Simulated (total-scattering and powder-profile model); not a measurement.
# PbF₂ on a powder diffractometer, simulated

PbF₂, orthorhombic, space group Pnma (No. 62), with a = 6.427 Å, b = 3.891 Å and c = 7.636 Å. The scan is simulated, not measured: kinematic lines for neutrons of 1.909 Å (nuclear scattering alone), an instrument's peak width, crystallites of 60 nm and a microstrain of 0.05 %, a background and counting noise; each point is the mean of two steps.

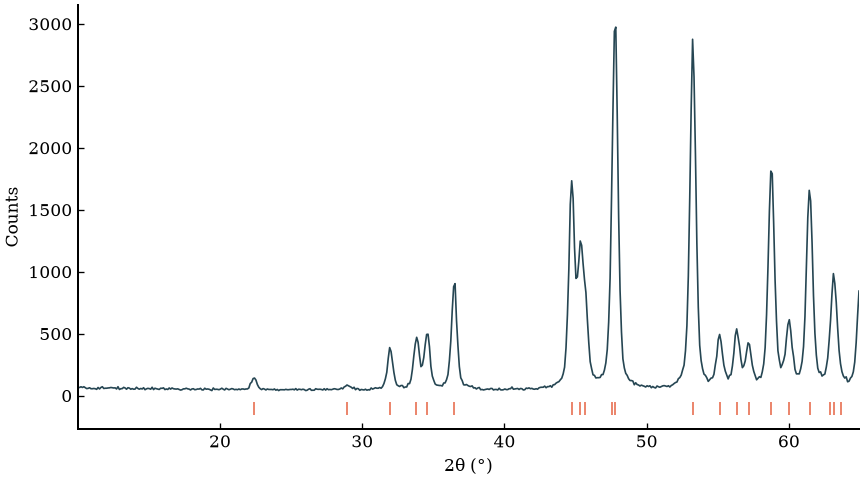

The ticks mark the lines that reach 0.4 % of the strongest. Of the 17 that reach 3 % of the strongest, 15 form maxima of their own and two merge with neighbours. The highest peak, at 47.78°, is (211) with d = 2.357 Å. Between the peaks the scan holds about 48 counts, which scatter by about 5 by chance, so lines under some 0.5 % of the highest peak are lost in noise.
